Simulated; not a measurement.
# Run report: EuAgP, single-point calculation

The run: single-point calculation of EuAgP (P6₃/mmc, 6 atoms in the cell). Method and program: DFT PBE, scalar-relativistic, plane waves, PAW, spin-polarised.

The structure derives from an entry of the Crystallography Open Database. Figures and captions count atoms from 1; the log counts them from 0 in places.

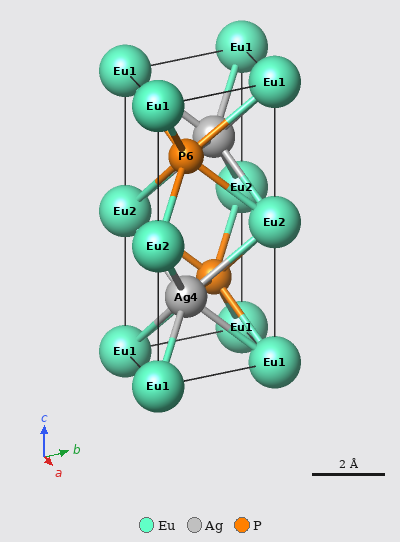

*The structure (ball-and-stick view of the cell of the calculation, seen slightly off an axis; atoms are numbered from 1 in the order of the input). An atom can appear more than once, as a periodic image.*

Near neighbours in the periodic cell (some may lie outside the picture): Eu has 6 Ag at 3.25 Å and 6 P at 3.25 Å; Ag has 6 Eu at 3.25 Å and 3 P at 2.55 Å; P has 3 Ag at 2.55 Å and 6 Eu at 3.25 Å.

**Results in brief**

| quantity | value |
| --- | --- |
| outcome | converged |
| space group (tolerance 0.01 Å) | P6₃/mmc (194) |
| electrons treated | 82 |
| free energy | −34230.1814 eV |
| Fermi energy | 12.515 eV |
| gap on the k-point mesh | none (metallic) |
| net moment of the cell | 14.00 μB |
| integrated absolute moment | 14.28 μB |
| pressure | −1.11 GPa |
| largest force (length of the vector) | under 0.001 eV/Å |
| hardware | 8 threads of Intel Xeon (Sapphire Rapids), 32 GiB of memory available, shared host |
| wall time | 3.1 s (CPU time 21 s) |
| peak memory | 0.79 GiB |

The electronic state found may not be the lowest one.

**Input file**
```yaml
crystal:
  lattice:
    - [4.40960063, 0.0, 0.0]
    - [-2.20480031, 3.81882616, 0.0]
    - [0.0, 0.0, 8.08376747]
  atoms:
    - { symbol: Eu, position: [0.0, 0.0, 0.0], spin: 7.0 }
    - { symbol: Eu, position: [0.0, 0.0, 0.5], spin: 7.0 }
    - { symbol: Ag, position: [0.3333333333, 0.6666666667, 0.75] }
    - { symbol: Ag, position: [0.6666666667, 0.3333333333, 0.25] }
    - { symbol: P, position: [0.3333333333, 0.6666666667, 0.25] }
    - { symbol: P, position: [0.6666666667, 0.3333333333, 0.75] }
basis:
  ecutwfc: 420
kpoints:
  mp_grid: { grid: [6, 6, 2] }
hamiltonian:
  xc: pbe
scf:
  occupations: { method: gaussian, width: 0.1 }
  lower_state_search: "off"
output:
  forces: true
  stress: true
  eigenvalues: true
  populations: true
  hubbard: { sites: [{ species: Eu, l: f }] }
magnetization:
  spin_polarized: true
```

Launch command:
```bash
dft run input.yaml --threads 8 --pin off --max-ram 14336MiB --backend cpu --events-out ev --progress --plain --runs-dir out
```

**What the program printed**
```
Eu: projections on atomic orbitals take those of the free atom [Kr 4d10] 4f7 5s2 5p6 5d0 6s2, of charge +0.00 (hamiltonian.pseudopotentials.projection_atoms); the dataset's partial waves leave at most 1.0e-3 of an orbital's norm unspanned inside its sphere
Engine: dft, x86_64-unknown-linux-gnu
Pseudopotentials: kind: paw
Pseudopotential: Eu, paw, valence charge 17, recommended cutoff 420 eV (normal), Eu.paw
Pseudopotential: Ag, paw, valence charge 19, recommended cutoff 420 eV (normal), Ag.paw
Pseudopotential: P, paw, valence charge 5, recommended cutoff 420 eV (normal), P.paw
Functional definition: PBE
  parameter kappa = 0.804
  parameter beta = 0.06672455060314922
  exchange = pbe_x(kappa = kappa, mu = beta*pi^2/3)
  correlation = pbe_c(beta = beta)
Crystal: 6 atoms, lattice volume = 136.127 Å³
Basis set: ecut = 420 eV, 2685 PW (Γ), exchange–correlation on 60×60×120 points (8 copies of the dense FFT grid, shifted against one another)
Bands: 58, of which v1, the nominal top of the filled ones, is band 41 counted from 1 (40 counted from 0)
Symmetry: 24 space group operations
Space group: P63/mmc (ITA 194), of the structure as read, at distance tolerance 5.1e-5 Å
Magnetic group: BNS 194.263 (UNI 1493), of the structure as read, at distance tolerance 5.1e-5 Å
k-points: 14 of 72
Non-local potential: Eu, projectors of the file, l = 0: 3, l = 1: 2, l = 2: 2, l = 3: 3
Non-local potential: Ag, projectors of the file, l = 0: 3, l = 1: 2, l = 2: 2, l = 3: 1
Non-local potential: P, projectors of the file, l = 0: 2, l = 1: 2, l = 2: 2
PAW form: soft (Blöchl's): semilocal exchange-correlation on the pseudo side does not see the compensation charge
PAW one-centre angular grid: Eu, 590 points (default); XC on 64 Gauss nodes
PAW one-centre angular grid: Ag, 590 points (default); XC on 64 Gauss nodes
PAW one-centre angular grid: P, 110 points (default); XC on 64 Gauss nodes
Initial density: superposition of atomic densities (chi_scale 0.1, normalization cell)
Starting moments: Σ|m| = 14 μB on 2 of 6 sites
Initial wavefunctions: pseudopotential atomic-orbital guess
Functional: x = pbe(κ = 0.804, μ = 0.2195149727645171), c = pbe(β = 0.06672455060314922)
SCF iter   1: F=—  HF=-34228.458317 eV  |F-HF|=—  |Δ(HF+E_count)|=         —  Δρ=2.51e-1 (↑2.51e-1 ↓1.87e-1)  dr2=1.72e1  dr2_m=5.82e1  M=14.152 μB ∫|m|=14.946 μB  β_m=1.00  ethr=3.10e-3  ⟨swp⟩=6.3  Hψ=6014  notcnv=0
preconditioner: auto → Resta (q_TF=auto, 2.507 Å⁻¹)  ε∞=9.1  [insulator: Δε(μ)=0.111 eV  Ē_g=8.804 eV  σ=0.100 eV  W_gap=0.51  n_scr=36 (ndim 8)  ℏωp=25.1 eV  f_vac=0.000  D(μ)=1.29/eV (n_scr^D=2)  ε∞_Penn≈9.1]
spin=Collinear: Resta preconditioning applied to the charge; magnetization (m = ρ↑ − ρ↓) channel mixes plain (no charge-response kernel on spin).
SCF iter   2: F=—  HF=-34212.264011 eV  |F-HF|=—  |Δ(HF+E_count)|=    1.62e1  Δρ=3.80e-2 (↑3.80e-2 ↓2.53e-2)  dr2=2.00e0  dr2_m=9.83e-1  M=14.005 μB ∫|m|=14.465 μB  β_m=1.00  ethr=3.10e-3  ⟨swp⟩=3.7  Hψ=4099  notcnv=0  defer=126
SCF iter   3: F=—  HF=-34220.002252 eV  |F-HF|=—  |Δ(HF+E_count)|=    7.74e0  Δρ=1.01e-2 (↑1.01e-2 ↓8.79e-3)  dr2=4.90e-1  dr2_m=1.73e-2  M=14.000 μB ∫|m|=14.320 μB  β_m=1.00  ethr=2.44e-3  ⟨swp⟩=2.7  Hψ=2722  notcnv=0  defer=126
SCF iter   4: F=—  HF=-34223.073526 eV  |F-HF|=—  |Δ(HF+E_count)|=    3.07e0  Δρ=1.34e-2 (↑1.34e-2 ↓4.09e-3)  dr2=1.85e-1  dr2_m=6.71e-2  M=13.995 μB ∫|m|=14.248 μB  β_m=0.30  ethr=5.97e-4  ⟨swp⟩=3.2  Hψ=3241  notcnv=0  defer=123
SCF iter   5: F=—  HF=-34227.527606 eV  |F-HF|=—  |Δ(HF+E_count)|=    4.45e0  Δρ=6.56e-3 (↑6.56e-3 ↓5.45e-3)  dr2=1.64e-1  dr2_m=5.34e-3  M=14.005 μB ∫|m|=14.321 μB  β_m=1.00  ethr=2.25e-4  ⟨swp⟩=2.5  Hψ=3049  notcnv=0  defer=123
SCF iter   6: F=—  HF=-34228.996409 eV  |F-HF|=—  |Δ(HF+E_count)|=    1.47e0  Δρ=3.79e-3 (↑3.79e-3 ↓3.05e-3)  dr2=4.99e-2  dr2_m=1.72e-3  M=14.001 μB ∫|m|=14.281 μB  β_m=1.00  ethr=2.00e-4  ⟨swp⟩=2.8  Hψ=2863  notcnv=0  defer=124
SCF iter   7: F=—  HF=-34229.681300 eV  |F-HF|=—  |Δ(HF+E_count)|=   6.85e-1  Δρ=1.08e-2 (↑1.08e-2 ↓1.33e-3)  dr2=1.25e-1  dr2_m=4.39e-2  M=13.994 μB ∫|m|=14.218 μB  β_m=0.30  ethr=6.08e-5  ⟨swp⟩=2.9  Hψ=3085  notcnv=0  defer=123
SCF iter   8: F=—  HF=-34229.929059 eV  |F-HF|=—  |Δ(HF+E_count)|=   2.48e-1  Δρ=3.00e-3 (↑3.00e-3 ↓8.11e-4)  dr2=1.15e-2  dr2_m=3.50e-3  M=14.000 μB ∫|m|=14.253 μB  β_m=1.00  ethr=6.08e-5  ⟨swp⟩=2.1  Hψ=2607  notcnv=0  defer=124
SCF iter   9: F=—  HF=-34230.072629 eV  |F-HF|=—  |Δ(HF+E_count)|=   1.44e-1  Δρ=9.75e-4 (↑9.75e-4 ↓7.28e-4)  dr2=1.41e-4  dr2_m=8.77e-4  M=14.000 μB ∫|m|=14.279 μB  β_m=1.00  ethr=1.41e-5  ⟨swp⟩=2.2  Hψ=2403  notcnv=0  defer=124
SCF iter  10: F=—  HF=-34230.122144 eV  |F-HF|=—  |Δ(HF+E_count)|=   4.95e-2  Δρ=1.29e-3 (↑1.29e-3 ↓2.50e-4)  dr2=2.51e-3  dr2_m=3.80e-4  M=14.000 μB ∫|m|=14.284 μB  β_m=1.00  ethr=1.71e-7  ⟨swp⟩=3.0  Hψ=3229  notcnv=0  defer=124
SCF iter  11: F=—  HF=-34230.152950 eV  |F-HF|=—  |Δ(HF+E_count)|=   3.08e-2  Δρ=2.52e-4 (↑1.78e-4 ↓2.52e-4)  dr2=8.08e-5  dr2_m=3.55e-5  M=14.000 μB ∫|m|=14.276 μB  β_m=1.00  ethr=1.71e-7  ⟨swp⟩=2.1  Hψ=2678  notcnv=0  defer=124
SCF iter  12: F=—  HF=-34230.167719 eV  |F-HF|=—  |Δ(HF+E_count)|=   1.48e-2  Δρ=1.35e-4 (↑8.62e-5 ↓1.35e-4)  dr2=2.93e-5  dr2_m=8.90e-6  M=14.000 μB ∫|m|=14.276 μB  β_m=0.30  ethr=9.86e-8  ⟨swp⟩=2.1  Hψ=2467  notcnv=0  defer=122
Mixer restart at iter 12: flushing history
spin-set hold released at iteration 12 (site moments contracting): the magnetisation degrees of freedom join the quasi-Newton model from the next iteration; the mixer history was flushed
SCF iter  13: F=—  HF=-34230.174485 eV  |F-HF|=—  |Δ(HF+E_count)|=   6.77e-3  Δρ=1.68e-4 (↑8.72e-5 ↓1.68e-4)  dr2=2.52e-5  dr2_m=1.62e-5  M=14.000 μB ∫|m|=14.276 μB  β_m=0.65  ethr=3.57e-8  ⟨swp⟩=2.0  Hψ=2443  notcnv=0  defer=123
SCF iter  14: F=—  HF=-34230.181444 eV  |F-HF|=—  |Δ(HF+E_count)|=   6.96e-3  Δρ=8.22e-4 (↑8.22e-4 ↓8.66e-5)  dr2=6.65e-4  dr2_m=2.55e-4  M=14.000 μB ∫|m|=14.272 μB  β_m=0.67  ethr=3.07e-8  ⟨swp⟩=3.0  Hψ=3276  notcnv=0  defer=123
SCF iter  15: F=—  HF=-34230.181381 eV  |F-HF|=—  |Δ(HF+E_count)|=   6.25e-5  Δρ=1.62e-4 (↑1.62e-4 ↓6.83e-5)  dr2=1.13e-5  dr2_m=1.62e-5  M=14.000 μB ∫|m|=14.274 μB  β_m=0.84  ethr=3.07e-8  ⟨swp⟩=2.0  Hψ=2455  notcnv=0  defer=124
SCF iter  16: F=—  HF=-34230.181373 eV  |F-HF|=—  |Δ(HF+E_count)|=   7.76e-6  Δρ=1.88e-4 (↑1.88e-4 ↓9.73e-6)  dr2=4.17e-5  dr2_m=1.18e-5  M=14.000 μB ∫|m|=14.274 μB  β_m=0.84  ethr=1.38e-8  ⟨swp⟩=2.0  Hψ=2206  notcnv=0  defer=124
SCF iter  17: F=—  HF=-34230.181369 eV  |F-HF|=—  |Δ(HF+E_count)|=   4.24e-6  Δρ=4.49e-6 (↑4.49e-6 ↓3.14e-6)  dr2=5.39e-8  dr2_m=4.75e-9  M=14.000 μB ∫|m|=14.275 μB  β_m=0.72  ethr=1.38e-8  ⟨swp⟩=2.0  Hψ=1817  notcnv=0  defer=124
SCF iter  18: F=-34230.181369 eV  HF=-34230.181369 eV  |F-HF|=3.42e-8  |Δ(HF+E_count)|=   6.05e-9  Δρ=5.80e-6 (↑5.80e-6 ↓1.39e-6)  dr2=4.83e-8  dr2_m=8.95e-9  M=14.000 μB ∫|m|=14.275 μB  ethr=6.57e-11  ⟨swp⟩=11.8  Hψ=9125  notcnv=0
SCF 1 converged in 18 iterations: F = -34230.181369 eV  dr2 = 4.83e-8
  greatest PAW one-centre occupation: 1.000 electrons in one spin orbital (limit 2), on the Ag atom at site 3 (counted from 0), in its partial waves of l = 0
```

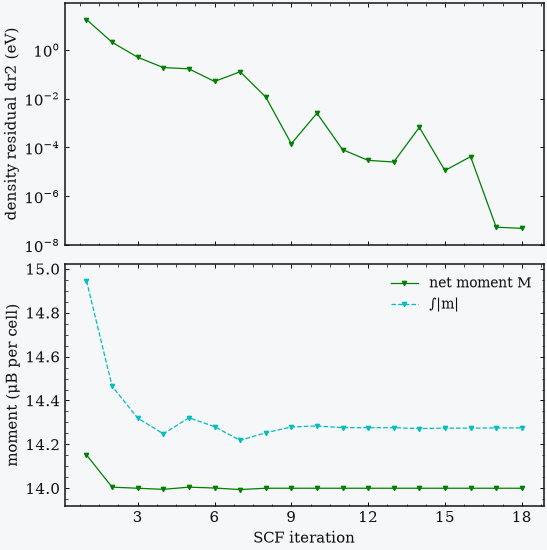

*Convergence of the self-consistent field: density residual dr2 and magnetic moment against the SCF iteration.*

The residual falls unevenly and jumps up by a factor of two or more 4 times on the way down. The net moment goes from 14.2 to 14.0 μB per cell.

```
SCF converged after 18 iterations
Magnetization: 14.0001 μB (48.0000 up, 34.0000 down)
Absolute magnetization: 14.2823 μB (∫|ρ↑−ρ↓|, with the PAW one-centre terms)
Spin contamination: 0.0424 ħ² per cell (⟨S²⟩ above its minimum at these occupations)
Per-site moments (μB) at R_I (Å): [(6.811499296186195, 1.340830087359019), (6.8114992961861995, 1.340830087359019), (0.0022692852081596876, 1.0501771948420313), (0.0022692852081599418, 1.0501771948420313), (-0.05308196675065355, 1.0501771948420313), (-0.05308196675065303, 1.0501771948420313)]
Free energy (F): -34230.181369 eV
Harris-Foulkes:  -34230.181369 eV  (|F-HF|=3.42e-8)
Internal energy: -34230.166745 eV  (E = F + TS)
E sigma→0 (E₀):  -34230.174057 eV
Entropy (-TS):   -0.014625 eV (-2.437 meV/atom)
Fermi energy:    12.515451 eV
--- Per-component energies (eV) ---
  E_band       = -596.184091
  E_kinetic    = 1900.078658
  E_local      = -9868.993360  (includes V_loc(G=0)·N_el)
  E_nonlocal   = 1166.278113
  E_hartree    = 4241.962423
  E_xc         = -850.812705
  E_vxc        = -1001.878127  (∫ρ·V_xc dr)
  E_paw        = -21714.029702  (= ΣΔE_a)
  E_vpaw       = -1275.578546  (= ΣTr[D̂ρ^β])
  E_aug_tail   = 0.000626  (compensation charges beyond the density's cutoff)
  E_ewald      = -9104.650797
  E_smearing   = -0.014625  (= −TS)
  E_closure    = 0.000000  (closes the sum)
  Σ components = -34230.181369   (vs F -34230.181369, Δ=0.00e0)
--- Forces (eV/Å), atoms counted from 1 ---
  atom   1  Eu    -0.00000000     0.00000000     0.00000000
  atom   2  Eu    -0.00000000    -0.00000000     0.00000000
  atom   3  Ag     0.00000000    -0.00000000     0.00000000
  atom   4  Ag    -0.00000000     0.00000000     0.00000000
  atom   5  P      0.00000000    -0.00000000     0.00000000
  atom   6  P     -0.00000000     0.00000000     0.00000000
  max |Σ_I F_I| component: 9.25e-17 eV/Å
--- Stress (GPa, compression-positive) ---
       -1.158494       0.000000      -0.000000
        0.000000      -1.158494      -0.000000
       -0.000000      -0.000000      -1.017608
  P = ⅓ Tr σ = -1.1115 GPa (-11.115 kbar)
--- Band table (eV; the first three rows and the last of 28) ---
  k-point 0 ↑: bands = ["-80.3359", "-80.3359", "-43.8145", "-43.8143", "-43.8062", "-43.8062", "-43.8062", "-43.8062", "-28.8611", "-28.8534", "-7.8245", "-7.6014", "-7.6014", "-7.5971", "-7.5805", "-7.5805", "1.3444", "1.9805", "6.2407", "6.2407", "6.4296", "6.4296", "7.0806", "7.1132", "7.1132", "7.3322", "7.3322", "7.6587", "7.9361", "10.8503", "11.3594", "11.3594", "11.7434", "11.7434", "12.0084", "12.1880", "12.2034", "12.2081", "12.2081", "12.2730", "12.2730", "12.2898", "12.2898", "12.2908", "12.2924", "12.3622", "12.5688", "13.0262", "13.0262", "13.0791", "13.5997", "13.7169", "13.7169", "14.4716", "14.4716", "16.2574", "16.2626", "16.2626"]
  k-point 1 ↑: bands = ["-80.3359", "-80.3359", "-43.8144", "-43.8144", "-43.8062", "-43.8062", "-43.8062", "-43.8062", "-28.8572", "-28.8572", "-7.7130", "-7.7130", "-7.5910", "-7.5910", "-7.5910", "-7.5910", "1.6507", "1.6507", "6.3344", "6.3344", "6.3344", "6.3344", "7.1566", "7.1566", "7.2171", "7.2171", "7.2171", "7.2171", "9.4188", "9.4188", "11.5877", "11.5877", "11.5877", "11.5877", "12.0773", "12.0773", "12.2410", "12.2410", "12.2410", "12.2410", "12.2414", "12.2414", "12.2916", "12.2916", "12.4776", "12.4776", "12.4776", "12.4776", "13.1497", "13.1497", "14.4855", "14.4855", "14.4855", "14.4855", "14.7714", "14.7714", "15.7924", "15.7924"]
  k-point 2 ↑: bands = ["-80.3359", "-80.3359", "-43.8145", "-43.8143", "-43.8063", "-43.8063", "-43.8062", "-43.8062", "-28.8599", "-28.8524", "-7.8130", "-7.6361", "-7.6088", "-7.6082", "-7.5942", "-7.5879", "1.5449", "2.0046", "6.3401", "6.3622", "6.3783", "6.5433", "7.0752", "7.1000", "7.1340", "7.1539", "7.3143", "7.6567", "8.5458", "10.1158", "10.5430", "10.7802", "11.1214", "11.2133", "12.1331", "12.1937", "12.2020", "12.2349", "12.2431", "12.2517", "12.2677", "12.2761", "12.2814", "12.2909", "12.3053", "12.3593", "12.4313", "12.4615", "12.8128", "13.4031", "14.1552", "14.5032", "14.7701", "14.8466", "15.3431", "15.9779", "16.1000", "16.2579"]
  k-point 13 ↓: bands = ["-80.3401", "-80.3401", "-43.8149", "-43.8149", "-43.8125", "-43.8125", "-43.8125", "-43.8125", "-25.7749", "-25.7749", "-5.4063", "-5.4063", "-5.4058", "-5.4058", "-5.3912", "-5.3912", "2.2183", "2.2183", "6.7382", "6.7382", "7.0218", "7.0218", "7.0597", "7.0597", "7.2057", "7.2057", "7.7852", "7.7852", "8.2321", "8.2321", "9.0265", "9.0265", "10.9187", "10.9187", "13.3796", "13.3796", "15.4146", "15.4146", "16.1129", "16.1129", "16.6443", "16.6443", "16.7304", "16.7304", "16.7687", "16.7687", "16.9217", "16.9217", "16.9586", "16.9586", "17.1043", "17.1043", "17.2234", "17.2234", "17.2634", "17.2634", "18.1906", "18.1906"]
--- Löwdin populations: 6 sites ---
  site symbol       q [e]    m [muB]
     0     Eu     16.9984     7.0676
     1     Eu     16.9984     7.0676
     2     Ag     18.3432     0.0046
     3     Ag     18.3432     0.0046
     4      P      5.5067    -0.0943
     5      P      5.5067    -0.0943
  spilling = 0.003700 (of n_electrons = 82.000000)
--- Occupation matrices: 2 shells (Löwdin-built; ε = 2.00e-2, provisional) ---
  Eu0 f_4F: site group D3d (-3m)
  Eu0 f_4F up     Tr n = 6.8386  λ = 0.962 0.965 0.965 0.979 0.988 0.988 0.993  [7× z3 0.14 Eu(0.57)]
  Eu0 f_4F dn     Tr n = 0.0307  λ = 0.002 0.002 0.004 0.004 0.005 0.007 0.007  [7× z3 0.14 Eu(0.57)]
  Eu1 f_4F: site group D3d (-3m)
  Eu1 f_4F up     Tr n = 6.8386  λ = 0.962 0.965 0.965 0.979 0.988 0.988 0.993  [7× z3 0.14 Eu(0.57)]
  Eu1 f_4F dn     Tr n = 0.0307  λ = 0.002 0.002 0.004 0.004 0.005 0.007 0.007  [7× z3 0.14 Eu(0.57)]
  Tr n, λ and their labels are of the run-group-symmetrised matrices; stabiliser: 24 of 48 elements of G0×{1,Θ} (closed), max defect 4.0e-15 at τ = 4.2e-3
```

**File populations.tsv**
```
# site	symbol	l	j	q_up	q_dn
# orbitals = lowdin
# n_electrons = 82.000000
# spilling = 0.003700
# projection_atom_Eu: [Kr 4d10] 4f7 5s2 5p6 5d0 6s2
0	Eu	0_5S	-	0.979157	0.982224
0	Eu	0_6S	-	0.243251	0.210745
0	Eu	1_5P	-	2.992910	2.988714
0	Eu	2_5D	-	0.979037	0.752975
0	Eu	3_4F	-	6.838609	0.030735
1	Eu	0_5S	-	0.979157	0.982224
1	Eu	0_6S	-	0.243251	0.210745
1	Eu	1_5P	-	2.992910	2.988714
1	Eu	2_5D	-	0.979037	0.752975
1	Eu	3_4F	-	6.838609	0.030735
2	Ag	0_4S	-	0.987573	0.987143
2	Ag	0_5S	-	0.330000	0.321485
2	Ag	1_4P	-	2.994740	2.993867
2	Ag	2_4D	-	4.861617	4.866795
3	Ag	0_4S	-	0.987573	0.987143
3	Ag	0_5S	-	0.330000	0.321485
3	Ag	1_4P	-	2.994740	2.993867
3	Ag	2_4D	-	4.861617	4.866795
4	P	0_3S	-	0.747115	0.750664
4	P	1_3P	-	1.959115	2.049848
5	P	0_3S	-	0.747115	0.750664
5	P	1_3P	-	1.959115	2.049848
```

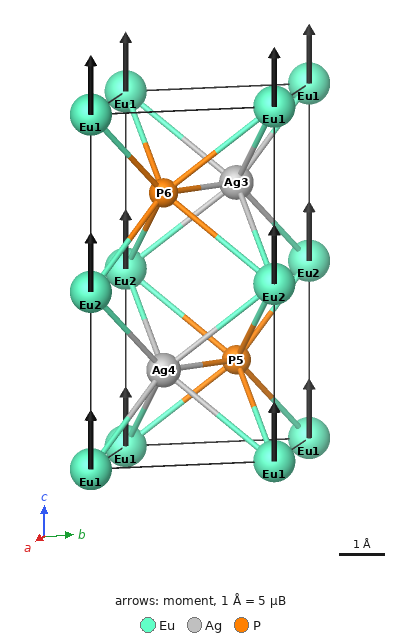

*Magnetic moments of the sites as black arrows (ball-and-stick view of the cell of the calculation, seen slightly off an axis; atoms are numbered from 1 in the order of the input); small moments hardly show. The run is collinear, so the axis drawn is arbitrary.*

Site moments: Eu1, Eu2 (6.81 μB); P5, P6 (−0.05 μB). They are counted near the atoms and needn't add up to the moment of the cell.
